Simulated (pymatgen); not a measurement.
# X-ray and neutron powder patterns of Sr₂CrO₄

Sr₂CrO₄ (space group I4/mmm, No. 139), a = 3.772 Å and c = 12.632 Å (computed by DFT). Both patterns were computed from this one structure by kinematic theory, for Cu Kα radiation (1.5418 Å) and neutrons of 1.622 Å (nuclear scattering alone). The axis Q = 4π sin θ/λ doesn’t depend on the wavelength, so lines of the same planes stand at the same place.

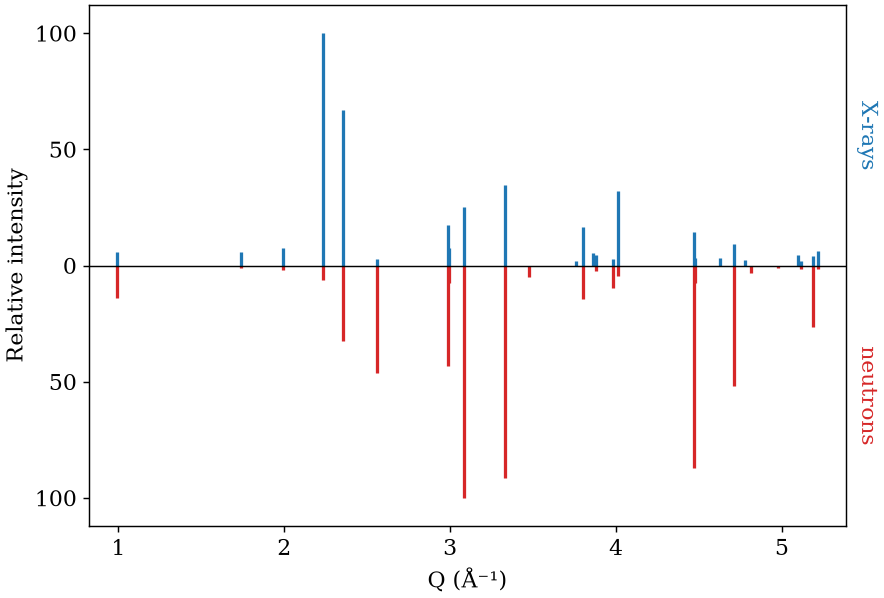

In the range that both cover, (103) (d = 2.810 Å) is the strongest line with X-rays and (114) (d = 2.038 Å) with neutrons. (114) goes from 25 % with X-rays to 100 % with neutrons. (103) goes from 100 % with X-rays to 6 % with neutrons. X-rays scatter from electrons, so Sr with 38 of them outweighs O with 8, and the atoms' scattering falls off towards high Q. Neutrons scatter from nuclei, without such a fall-off, and with scattering lengths that have nothing to do with the number of electrons: 7.0 fm for Sr, 3.6 fm for Cr and 5.8 fm for O. The X-ray pattern was computed with B factors of 0.6 to 1.2 Å², the neutron pattern with the atoms at rest. Both patterns are scaled to their strongest line in the range shown; lines under about 1 % are missing. Whether Sr₂CrO₄ takes this structure at room conditions isn't tested here.

Wall times of the underlying runs (pymatgen, Sr2CrO4), all on 1 thread of Arm Neoverse V2, shared host:

| run | wall time |
| --- | --- |
| X-ray powder pattern | 1.3 s |
| neutron powder pattern | 1.3 s |
